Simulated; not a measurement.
# SnSe: Seebeck coefficient, conductivity and power factor with holes

SnSe (space group Pnma, No. 62); a = 11.420 Å, b = 4.190 Å and c = 4.460 Å, at 600 K. The bands were computed in the unnamed code with LDA on 6 × 12 × 12 k-points. The Boltzmann equation is solved for rigid bands with a constant relaxation time τ. The cell is the measured one.

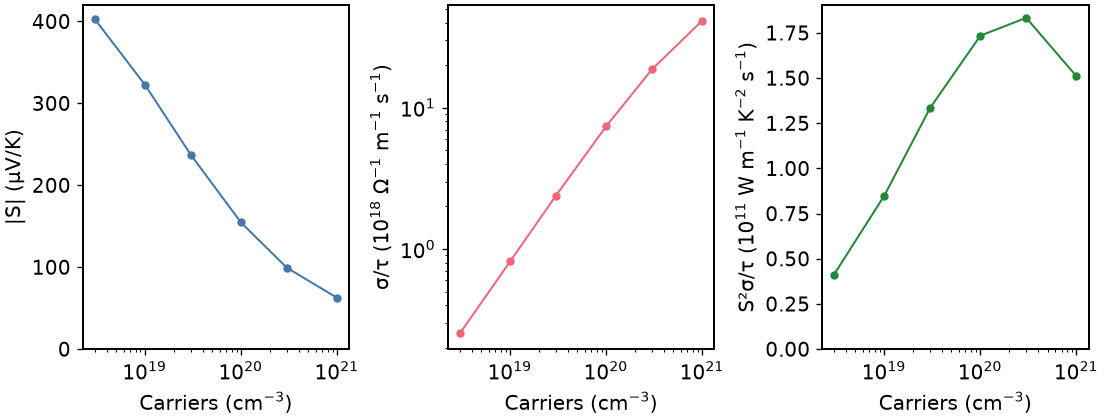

More holes conduct better but lower |S|; S²σ weighs the two. Of the dopings shown, 3 × 10²⁰ cm⁻³ gives the largest S²σ/τ, 1.83 × 10¹¹ W m⁻¹ K⁻² s⁻¹, with |S| = 99 µV/K. To turn this into a power factor one needs τ, which these bands don't give: with τ = 10 fs it would be 18 µW cm⁻¹ K⁻². Whether the crystal can be doped that far is another question. The bands have no spin–orbit coupling, which in a crystal with Sn shifts and splits the band edges somewhat.

Measured cost of this study's runs, whether or not they are used above (unnamed code, LDA, SnSe, 8 atoms, k-mesh 4×6×6, cutoff 420 eV), all on 4 threads of Arm Neoverse V2, shared host:

| run | dense mesh | runs | wall time |
| --- | --- | --- | --- |
| SCF | – | 1 | 12 s |
| SCF, dense-mesh levels and bands, from a saved state | 6×12×12 | 1 | 51 s |
| SCF and states at listed k-points, from a saved state | – | 3 | 24 to 52 s each |

Each time is that of one step. Some steps read the files of earlier runs, which need not all be listed here.
